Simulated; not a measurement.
## Charge state −1 of V_Ca-H in CaO (Fm-3m)

One charge state (−1) of a complex in CaO (Fm-3m), run in a cell of 54 host atoms with 1 Ca taken out and 1 H put in.

Calculated with an electronic-structure code; plane-wave PAW DFT, r2SCAN; relaxation and single points of a defect supercell at fixed charge in a uniform background.

## (1) The starting structure

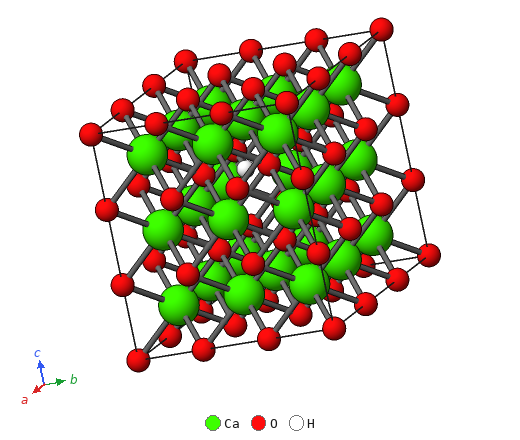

The starting structure, seen slightly off an axis (calcium green, oxygen red, hydrogen white). Bonds to atoms that aren't drawn are left out. Some periodic images of atoms are drawn too.

The cell holds 54 atoms: 26 Ca, 27 O and 1 H. Its edges and angles: a = 10.173 Å, b = 10.173 Å, c = 10.173 Å, α = 60.0°, β = 60.0°, γ = 60.0°. It derives from CaO (space group Fm-3m). Nearest the centre at fractional (0.667, 0.667, 0.333): H54 at 1.40 Å, O28 at 2.40 Å, O44 at 2.40 Å, O32 at 2.40 Å, O34 at 2.40 Å, O46 at 2.40 Å, O50 at 2.40 Å, Ca21 at 3.39 Å. The cell carries charge −1.

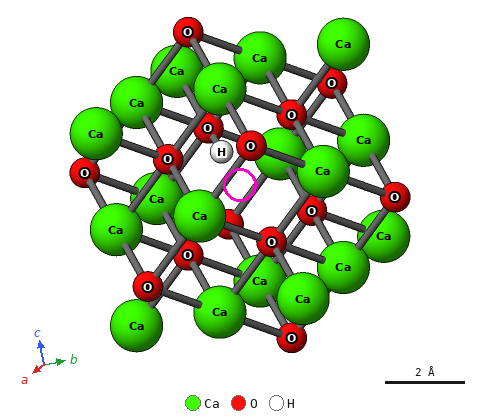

The atoms within 5 Å of the centre. A ring marks the centre wherever it is empty.

Known beforehand: the electronic dielectric constant, 3.85, and the static one, 16.67, computed on the host (DFPT, PBEsol, on the r2SCAN cell), and a cell off the functional's own equilibrium shifts the ionic part.

The cell's shortest repeat is 10.2 Å.

## (2) Relaxing the atoms, r2SCAN

Random displacements of about 0.05 Å break the site symmetry at the start, so that the relaxation can reach a distorted minimum if there is one. Forces are taken at one point at (¼, ¼, ¼). The cell holds 1 electron more than the neutral one, with a uniform background that keeps it neutral on the whole.

The input, qm1.relax/input.yaml:

```yaml
crystal:
  lattice:
    - [0.0, 7.19307716, 7.19307716]
    - [7.19307716, 0.0, 7.19307716]
    - [7.19307716, 7.19307716, 0.0]
  atoms:
    - { symbol: Ca, position: [0.0, 0.0, 0.0] }
    - { symbol: O, position: [0.16666667, 0.16666667, 0.16666667] }
    - { symbol: Ca, position: [0.0, 0.0, 0.33333333] }
    - { symbol: O, position: [0.16666667, 0.16666667, 0.5] }
    - { symbol: Ca, position: [0.0, 0.0, 0.66666667] }
    - { symbol: O, position: [0.16666667, 0.16666667, 0.83333333] }
    - { symbol: Ca, position: [0.0, 0.33333333, 0.0] }
    - { symbol: O, position: [0.16666667, 0.5, 0.16666667] }
    - { symbol: Ca, position: [0.0, 0.33333333, 0.33333333] }
    - { symbol: O, position: [0.16666667, 0.5, 0.5] }
    - { symbol: Ca, position: [0.0, 0.33333333, 0.66666667] }
    - { symbol: O, position: [0.16666667, 0.5, 0.83333333] }
    - { symbol: Ca, position: [0.0, 0.66666667, 0.0] }
    - { symbol: O, position: [0.16666667, 0.83333333, 0.16666667] }
    - { symbol: Ca, position: [0.0, 0.66666667, 0.33333333] }
    - { symbol: O, position: [0.16666667, 0.83333333, 0.5] }
    - { symbol: Ca, position: [0.0, 0.66666667, 0.66666667] }
    - { symbol: O, position: [0.16666667, 0.83333333, 0.83333333] }
    - { symbol: Ca, position: [0.33333333, 0.0, 0.0] }
    - { symbol: O, position: [0.5, 0.16666667, 0.16666667] }
    - { symbol: Ca, position: [0.33333333, 0.0, 0.33333333] }
    - { symbol: O, position: [0.5, 0.16666667, 0.5] }
    - { symbol: Ca, position: [0.33333333, 0.0, 0.66666667] }
    - { symbol: O, position: [0.5, 0.16666667, 0.83333333] }
    - { symbol: Ca, position: [0.33333333, 0.33333333, 0.0] }
    - { symbol: O, position: [0.5, 0.5, 0.16666667] }
    - { symbol: Ca, position: [0.33333333, 0.33333333, 0.33333333] }
    - { symbol: O, position: [0.5, 0.5, 0.5] }
    - { symbol: Ca, position: [0.33333333, 0.33333333, 0.66666667] }
    - { symbol: O, position: [0.5, 0.5, 0.83333333] }
    - { symbol: Ca, position: [0.33333333, 0.66666667, 0.0] }
    - { symbol: O, position: [0.5, 0.83333333, 0.16666667] }
    - { symbol: Ca, position: [0.33333333, 0.66666667, 0.33333333] }
    - { symbol: O, position: [0.5, 0.83333333, 0.5] }
    - { symbol: Ca, position: [0.33333333, 0.66666667, 0.66666667] }
    - { symbol: O, position: [0.5, 0.83333333, 0.83333333] }
    - { symbol: Ca, position: [0.66666667, 0.0, 0.0] }
    - { symbol: O, position: [0.83333333, 0.16666667, 0.16666667] }
    - { symbol: Ca, position: [0.66666667, 0.0, 0.33333333] }
    - { symbol: O, position: [0.83333333, 0.16666667, 0.5] }
    - { symbol: Ca, position: [0.66666667, 0.0, 0.66666667] }
    - { symbol: O, position: [0.83333333, 0.16666667, 0.83333333] }
    - { symbol: Ca, position: [0.66666667, 0.33333333, 0.0] }
    - { symbol: O, position: [0.83333333, 0.5, 0.16666667] }
    - { symbol: Ca, position: [0.66666667, 0.33333333, 0.33333333] }
    - { symbol: O, position: [0.83333333, 0.5, 0.5] }
    - { symbol: Ca, position: [0.66666667, 0.33333333, 0.66666667] }
    - { symbol: O, position: [0.83333333, 0.5, 0.83333333] }
    - { symbol: Ca, position: [0.66666667, 0.66666667, 0.0] }
    - { symbol: O, position: [0.83333333, 0.83333333, 0.16666667] }
    - { symbol: O, position: [0.83333333, 0.83333333, 0.5] }
    - { symbol: Ca, position: [0.66666667, 0.66666667, 0.66666667] }
    - { symbol: O, position: [0.83333333, 0.83333333, 0.83333333] }
    - { symbol: H, position: [0.569342, 0.569342, 0.430658] }
  host:
    repeats: [3, 3, 3]
    atoms:
      - { symbol: Ca, position: [0.0, 0.0, 0.0] }
      - { symbol: O, position: [0.5, 0.5, 0.5] }
total_charge: -1
basis:
  ecutwfc: 500
  xc_grid: 2
hamiltonian:
  xc: r2scan
  pseudopotentials: { kind: paw, paw: { folder: soft_1 } }
kpoints:
  mp_grid: { grid: [1, 1, 1], shift: [0.25, 0.25, 0.25] }
scf:
  occupations: { method: fixed }
  max_iter: 60
output:
  forces: true
  charged_corrections:
    epsilon: 3.85
    static_epsilon: 16.67
    defect_position: [0.666667, 0.666667, 0.333333]
relax:
  f_tol: 0.02
  max_steps: 80
  random_displacement: { amplitude: 0.05, seed: 3562 }
checkpoint:
  write: "../qm1.relax.run"
  compress: false
  write_wavefunctions: true
  write_every: 100000
```

Launch:

```bash
$ dft run input.yaml --threads 4 --pin off --max-ram 15073MiB --backend cpu --events-out ev --progress --plain --runs-dir out
```

Numbers of over 12 decimals in the logs are rounded to 6 here.

Output:

```text
[... repeated set-up lines and file paths are left out, and long positions are rounded to six places ...]
Engine: dft, aarch64-unknown-linux-gnu
Pseudopotentials: kind: paw
Pseudopotential: Ca, paw, valence charge 10, recommended cutoff 500 eV (meta_gga), soft_1/Ca.paw
Pseudopotential: O, paw, valence charge 6, recommended cutoff 500 eV (meta_gga), soft_1/O.paw
Pseudopotential: H, paw, valence charge 1, recommended cutoff 500 eV (meta_gga), soft_1/H.paw
Functional definition: r2SCAN
  parameter k0 = 0.174
  parameter k1 = 0.065
  parameter a1 = 4.9479
  exchange = r2scan_x(k0 = k0, k1 = k1, a1 = a1)
  correlation = r2scan_c
Crystal: 54 atoms, lattice volume = 744.345 Å³
Basis set: ecut = 500 eV, 18883 PW (Γ), exchange–correlation on 150×150×150 points (8 copies of the dense FFT grid, shifted against one another)
Bands: 266, of which v1, the nominal top of the filled ones, is band 212 counted from 1 (211 counted from 0)
Symmetry: 1 space group operations
k-points: 1
Non-local potential: Ca, projectors of the file, l = 0: 3, l = 1: 2, l = 2: 2
Non-local potential: O, projectors of the file, l = 0: 2, l = 1: 2, l = 2: 1
Non-local potential: H, projectors of the file, l = 0: 2, l = 1: 1
PAW form: soft (Blöchl's): semilocal exchange-correlation on the pseudo side does not see the compensation charge
PAW frozen core: Ca, regenerated for the run's functional (the file was generated under x = pbe(κ = 0.804, μ = 0.219515), c = pbe(β = 0.066725))
PAW frozen core: O, regenerated for the run's functional (the file was generated under x = pbe(κ = 0.804, μ = 0.219515), c = pbe(β = 0.066725))
PAW one-centre angular grid: Ca, 302 points (default); XC on 160 Gauss nodes
PAW one-centre angular grid: O, 302 points (default); XC on 160 Gauss nodes
PAW one-centre angular grid: H, 302 points (default); XC on 160 Gauss nodes
Initial density: superposition of atomic densities (chi_scale 0.1, normalization cell, long waves kept (reshape's long-wave potential 0.26 eV rms))
Initial wavefunctions: pseudopotential atomic-orbital guess
Functional: x = r2scan, c = r2scan; τ floored in thin density (d = 2e-4 eV/Å³)
SCF iter   1: F=—  HF=-62825.081821 eV  |F-HF|=—  |Δ(HF+E_count)|=         —  Δρ=8.88e-2  dr2=5.70e1  dr2_τ=1.24e0  ethr=3.10e-3  ⟨swp⟩=5.0  Hψ=817  notcnv=0  defer=54
preconditioner: auto → Resta (q_TF=auto, 2.484 Å⁻¹)  ε∞=3.1  [insulator: Δε(μ)=2.515 eV  Ē_g=18.249 eV  n_scr=180 (ndim 8)  ℏωp=26.3 eV  f_vac=0.000  ε∞_Penn≈3.1]
SCF iter   2: F=—  HF=-62818.967181 eV  |F-HF|=—  |Δ(HF+E_count)|=    6.11e0  Δρ=3.75e-2  dr2=1.24e1  dr2_τ=1.77e0  ethr=3.10e-3  ⟨swp⟩=9.0  Hψ=531  notcnv=0  defer=51
SCF iter   3: F=—  HF=-62818.239065 eV  |F-HF|=—  |Δ(HF+E_count)|=   7.28e-1  Δρ=1.82e-2  dr2=2.84e0  dr2_τ=1.77e-1  ethr=2.92e-3  ⟨swp⟩=2.0  Hψ=372  notcnv=0  defer=51
SCF iter   4: F=—  HF=-62819.039848 eV  |F-HF|=—  |Δ(HF+E_count)|=   8.01e-1  Δρ=6.79e-3  dr2=3.13e-1  dr2_τ=2.95e-2  ethr=6.71e-4  ⟨swp⟩=4.0  Hψ=475  notcnv=0  defer=51
SCF iter   5: F=—  HF=-62819.062461 eV  |F-HF|=—  |Δ(HF+E_count)|=   2.26e-2  Δρ=3.50e-3  dr2=8.04e-2  dr2_τ=1.02e-2  ethr=7.38e-5  ⟨swp⟩=5.0  Hψ=476  notcnv=0  defer=52
SCF iter   6: F=—  HF=-62819.053542 eV  |F-HF|=—  |Δ(HF+E_count)|=   8.92e-3  Δρ=6.30e-4  dr2=2.09e-3  dr2_τ=2.80e-4  ethr=1.90e-5  ⟨swp⟩=2.0  Hψ=404  notcnv=0  defer=52
SCF iter   7: F=—  HF=-62819.056821 eV  |F-HF|=—  |Δ(HF+E_count)|=   3.28e-3  Δρ=3.94e-4  dr2=8.50e-4  dr2_τ=1.17e-4  ethr=4.94e-7  ⟨swp⟩=3.0  Hψ=457  notcnv=0  defer=52
SCF iter   8: F=—  HF=-62819.056758 eV  |F-HF|=—  |Δ(HF+E_count)|=   6.34e-5  Δρ=5.70e-5  dr2=2.42e-5  dr2_τ=2.15e-6  ethr=2.01e-7  ⟨swp⟩=3.0  Hψ=405  notcnv=0  defer=52
SCF iter   9: F=-62819.056768 eV  HF=-62819.056771 eV  |F-HF|=3.00e-6  |Δ(HF+E_count)|=   1.34e-5  Δρ=3.04e-5  dr2=6.29e-6  dr2_τ=6.20e-7  ethr=2.36e-9  ⟨swp⟩=5.0  Hψ=792  notcnv=0
SCF 1 converged in 9 iterations: F = -62819.056768 eV  dr2 = 6.29e-6
  greatest PAW one-centre occupation: 0.995 electrons in one spin orbital (limit 2), on the Ca atom at site 26 (counted from 0), in its partial waves of l = 0
relax step   1: F+E_penalty+E_count = -62819.05676817 eV  Δ(F+E_penalty+E_count) = +0.000e0 eV  max|allowed force component| = 3.080e0 eV/Å  Δτ_max = 0.0000 Å  (9 SCF iters, dr2 threshold 1.00e-5 eV, accepted)
[... the SCF cycles and remarks between the steps are left out from here to the last step ...]
relax step   2: F+E_penalty+E_count = -62820.52727184 eV  Δ(F+E_penalty+E_count) = -1.471e0 eV  max|allowed force component| = 1.992e0 eV/Å  Δτ_max = 0.1949 Å  (6 SCF iters, dr2 threshold 1.00e-4 eV, accepted)
relax step   3: F+E_penalty+E_count = -62820.78465698 eV  Δ(F+E_penalty+E_count) = -2.574e-1 eV  max|allowed force component| = 3.979e-1 eV/Å  Δτ_max = 0.2000 Å  (6 SCF iters, dr2 threshold 1.00e-4 eV, accepted)
relax step   4: F+E_penalty+E_count = -62820.82584968 eV  Δ(F+E_penalty+E_count) = -4.119e-2 eV  max|allowed force component| = 4.600e-1 eV/Å  Δτ_max = 0.1273 Å  (7 SCF iters, dr2 threshold 9.89e-6 eV, accepted)
relax step   5: F+E_penalty+E_count = -62820.83038556 eV  Δ(F+E_penalty+E_count) = -4.536e-3 eV  max|allowed force component| = 1.112e-2 eV/Å  Δτ_max = 0.0271 Å  (4 SCF iters, dr2 threshold 1.32e-5 eV, accepted)
iter 1 solved again at ethr=2.40e-9 eV; its pass at ethr=3.10e-3 eV (dr2=1.02e-5 eV) is discarded
SCF iter   1: F=—  HF=-62820.830382 eV  |F-HF|=—  |Δ(HF+E_count)|=         —  Δρ=4.35e-5  dr2=1.02e-5  dr2_τ=1.55e-6  ethr=2.40e-9  ⟨swp⟩=1.0  Hψ=643  notcnv=0  defer=51
SCF iter   2: F=—  HF=-62820.830386 eV  |F-HF|=—  |Δ(HF+E_count)|=   3.95e-6  Δρ=2.27e-5  dr2=3.29e-6  dr2_τ=3.19e-7  ethr=2.40e-9  ⟨swp⟩=2.0  Hψ=404  notcnv=0  defer=51
SCF iter   3: F=—  HF=-62820.830388 eV  |F-HF|=—  |Δ(HF+E_count)|=   1.67e-6  Δρ=1.23e-5  dr2=1.11e-6  dr2_τ=1.10e-7  ethr=7.76e-10  ⟨swp⟩=3.0  Hψ=405  notcnv=0  defer=51
SCF iter   4: F=-62820.830388 eV  HF=-62820.830388 eV  |F-HF|=8.42e-9  |Δ(HF+E_count)|=   3.48e-7  Δρ=2.00e-6  dr2=3.82e-8  dr2_τ=2.81e-9  ethr=2.36e-11  ⟨swp⟩=3.0  Hψ=967  notcnv=0
SCF 6 converged in 4 iterations: F = -62820.830388 eV  dr2 = 3.82e-8
relax step   6: F+E_penalty+E_count = -62820.83038843 eV  Δ(F+E_penalty+E_count) = -2.870e-6 eV  max|allowed force component| = 1.139e-2 eV/Å  Δτ_max = 0.0000 Å  (4 SCF iters, accepted)
NSCF: frozen V_eff on 1 k-points
the band table was solved once a step of the walk had ended and its energy, with any forces and stress, was formed, with the checks that follow a solve (1251 applications of the Hamiltonian). They found nothing against the state; [...]
iter 1 solved again at ethr=9.03e-12 eV; its pass at ethr=3.10e-3 eV (dr2=3.83e-8 eV) is discarded
SCF iter   1: F=—  HF=-62820.830388 eV  |F-HF|=—  |Δ(HF+E_count)|=         —  Δρ=1.99e-6  dr2=3.82e-8  dr2_τ=2.81e-9  ethr=9.03e-12  ⟨swp⟩=1.0  Hψ=738  notcnv=0
SCF iter   2: F=-62820.830388 eV  HF=-62820.830388 eV  |F-HF|=5.52e-9  |Δ(HF+E_count)|=   6.85e-9  Δρ=1.16e-6  dr2=1.63e-8  dr2_τ=4.39e-10  ethr=9.01e-12  ⟨swp⟩=3.0  Hψ=668  notcnv=0
SCF 7 converged in 2 iterations: F = -62820.830388 eV  dr2 = 1.63e-8
NSCF: frozen V_eff on 1 k-points
the band table was solved once a step of the walk had ended and its energy, with any forces and stress, was formed, with the checks that follow a solve (875 applications of the Hamiltonian). They found nothing against the state; [...]
SCF converged after 2 iterations
Free energy (F): -62820.830388 eV
Harris-Foulkes:  -62820.830388 eV  (|F-HF|=5.52e-9)
Internal energy: -62820.830388 eV  (E = F + TS)
E sigma→0 (E₀):  -62820.830388 eV
Fermi energy:    7.160415 eV
--- Per-component energies (eV) ---
  E_band       = -3083.619482
  E_kinetic    = 11293.359136
  E_local      = -24418.326649  (includes V_loc(G=0)·N_el)
  E_nonlocal   = 3729.314192
  E_hartree    = 8206.477400
  E_xc         = -5292.705198
  E_vxc        = -7538.654159  (∫ρ·V_xc dr)
  E_paw        = -27098.413303  (= ΣΔE_a)
  E_vpaw       = -3026.197216  (= ΣTr[D̂ρ^β])
  E_aug_tail   = 0.007175  (compensation charges beyond the density's cutoff)
  E_vtau       = 463.920374  (kinetic-family band-sum trace: ∫τ·v_τ [+ j·A + Jᵃ·Aᵃ] dr)
  E_ewald      = -29233.943426
  E_core_change = -6.599714  (= ΣΔE_core)
  E_smearing   = -0.000000  (= −TS)
  E_closure    = -0.000000  (closes the sum)
  E_deformation_potential = -18.777909  (in the stress; not in F)
  Σ components = -62820.830388   (vs F -62820.830388, Δ=0.00e0)
--- Forces (eV/Å), atoms counted from 1 ---
  atom   1  Ca     0.00035252    -0.00071412     0.00001045
  atom   2  O     -0.00086517    -0.00120628    -0.00112419
  [... 25 atoms left out ...]
  atom  28  O      0.00021625    -0.00224900    -0.01223265
  [... 3 atoms left out ...]
  atom  32  O     -0.00072446    -0.00357988     0.00342480
  atom  33  Ca    -0.00667891    -0.00825874    -0.00454555
  atom  34  O      0.00250563    -0.00093240     0.00417762
  atom  35  Ca     0.00606547     0.00503318    -0.00535174
  [... 8 atoms left out ...]
  atom  44  O     -0.00377353    -0.00077775     0.00528606
  atom  45  Ca    -0.00539280    -0.00668747    -0.00497615
  atom  46  O      0.00053203     0.00078666     0.00229807
  [... 3 atoms left out ...]
  atom  50  O      0.00052818    -0.00174811     0.00508883
  [... 3 atoms left out ...]
  atom  54  H      0.00006204     0.00151373     0.00615969
  max |Σ_I F_I| component: 4.62e-2 eV/Å
--- Charged-cell corrections in eV (Makov–Payne, q = -1.000 e, ε = 16.670) ---
  F (periodic)     = -62820.830388  (uncorrected; the corrections below are reported, never added to it)
  E_corr1          = +0.137647  (monopole, q²α_M/2εL)
  F Makov-Payne    = -62820.692741  (F + E_corr1; no measured alignment; for a localised charge, not one spread in a band: unchecked)
  no potential alignment in this run, which stands beside a crystal: run the host's input off dft write-host-input, and read the two finished runs by dft place-levels (neither reads a slab, a wire or a sheet, whose cell leaves a vacuum)
--- Band table (eV) ---
  k-point 0: bands = ["-32.1907", "-32.0474", "-32.0292", "-32.0227", [... 258 left out ...] "15.4814", "15.5030", "15.5101", "15.5464"]
--- Relaxed structure (6 steps of the walk, 6 accepted, 0 SCFs on fresh bases) ---
  F+E_penalty+E_count = -62820.83038843 eV   max|allowed force component| = 1.139e-2 eV/Å
  atoms:
    - { symbol: Ca, position: [0.000577, 0.000910, -0.001030] }
    - { symbol: O, position: [0.165848, 0.166162, 0.167175] }
    [... 25 atoms left out ...]
    - { symbol: O, position: [0.504287, 0.504550, 0.495366] }
    [... 3 atoms left out ...]
    - { symbol: O, position: [0.486170, 0.842394, 0.157467] }
    - { symbol: Ca, position: [0.329380, 0.674186, 0.325767] }
    - { symbol: O, position: [0.486245, 0.842508, 0.513484] }
    - { symbol: Ca, position: [0.329403, 0.674214, 0.670124] }
    [... 8 atoms left out ...]
    - { symbol: O, position: [0.842067, 0.486459, 0.157476] }
    - { symbol: Ca, position: [0.673898, 0.329681, 0.325727] }
    - { symbol: O, position: [0.842253, 0.486547, 0.513483] }
    [... 3 atoms left out ...]
    - { symbol: O, position: [0.844814, 0.845091, 0.154931] }
    [... 3 atoms left out ...]
    - { symbol: H, position: [0.571915, 0.572289, 0.427709] }
```

Wall time 96 s (4 threads of Arm Neoverse V2, shared host); peak memory 1.9 GiB.

Relaxation path:

```
step  energy less that of the first step (eV)  largest force component (eV/Å)
   1                                   0.0000                          3.0804
   2                                  -1.4705                          1.9922
   3                                  -1.7279                          0.3979
   4                                  -1.7691                          0.4600
   5                                  -1.7736                          0.0111
   6                                  -1.7736                          0.0114
```

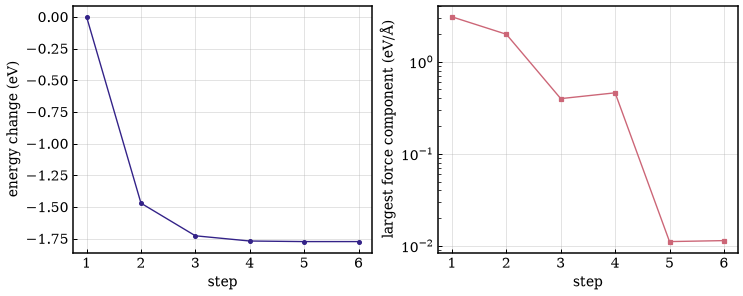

Energy and largest force along the relaxation.

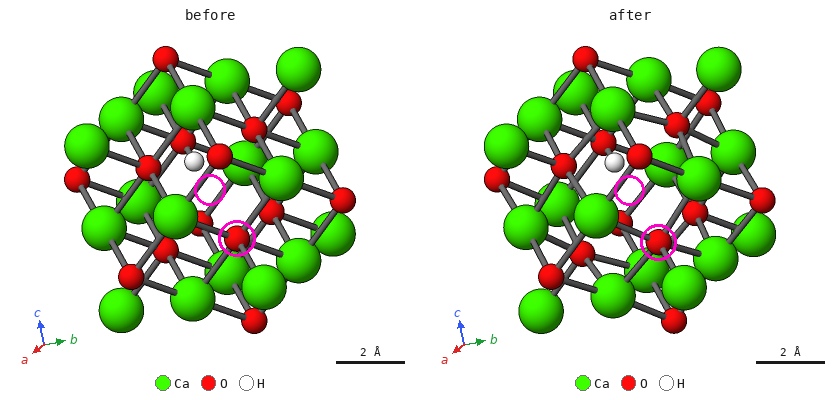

Before and after: the atoms that start within 5 Å of the centre. O50, which moves most, is ringed if it is among them. A ring with no atom in it marks the empty centre.

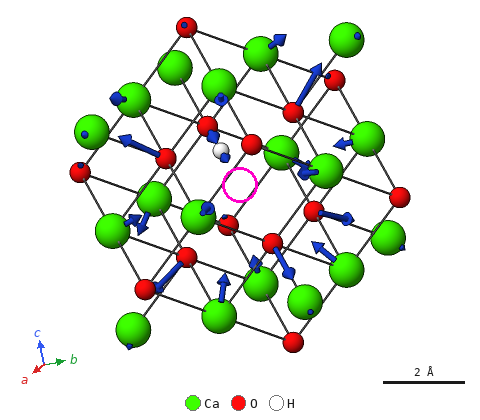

Displacements in the relaxation from the typed sites near the centre, exaggerated, the mean shift taken out; the longest in the cell stands for 0.17 Å. A ring marks the centre wherever it is empty.

The atoms that moved most (Å, from the sites as typed, ahead of the random displacement, the mean shift of all atoms taken out):

```
atom      dx      dy      dz  length
 O50   0.001   0.001   0.171   0.171
 O46   0.001   0.164  -0.028   0.166
 O34   0.164   0.001  -0.029   0.166
 O44  -0.163   0.000  -0.030   0.166
 O32   0.000  -0.163  -0.030   0.166
Ca15   0.000  -0.071  -0.077   0.105
Ca39  -0.071   0.000  -0.077   0.105
Ca13   0.070  -0.001  -0.076   0.104
```

The largest force component ends at 0.0114 eV/Å, within the tolerance of 0.02 eV/Å. The energy fell by 1.77 eV, counted from the randomly displaced start.

Neighbours of the ideal centre at the end:

| atom | distance (Å) |
| --- | --- |
| H54 | 1.360 |
| O28 | 2.334 |
| O46 | 2.559 |
| O34 | 2.561 |
| O44 | 2.561 |
| O32 | 2.564 |
| O50 | 2.565 |
| Ca15 | 3.281 |
| Ca39 | 3.283 |
| Ca13 | 3.285 |
| Ca37 | 3.287 |
| Ca52 | 3.321 |
| Ca9 | 3.322 |
| Ca49 | 3.325 |
| Ca21 | 3.326 |

Neighbours of the added atoms: H54: O28 0.97, Ca35 2.68, Ca47 2.68 Å.

(Part 1 of 2 ends here.)

[Logs are printed without paths, hosts, clocks, repeated set-up lines and the standing remarks that a program may print on its own settings, such as how far it seeks lower states.]

[Hosts, paths, dates, database ids (printed as entryN), source tags and the programs' standing remarks are cut or masked in the printed files.]

[A defect's name tells the site on which it was built; relaxed atoms can leave that site.]

[For some hosts the program warned that the k-mesh of the response run may be too coarse for force constants and the static dielectric constant; such warnings are not shown here.]
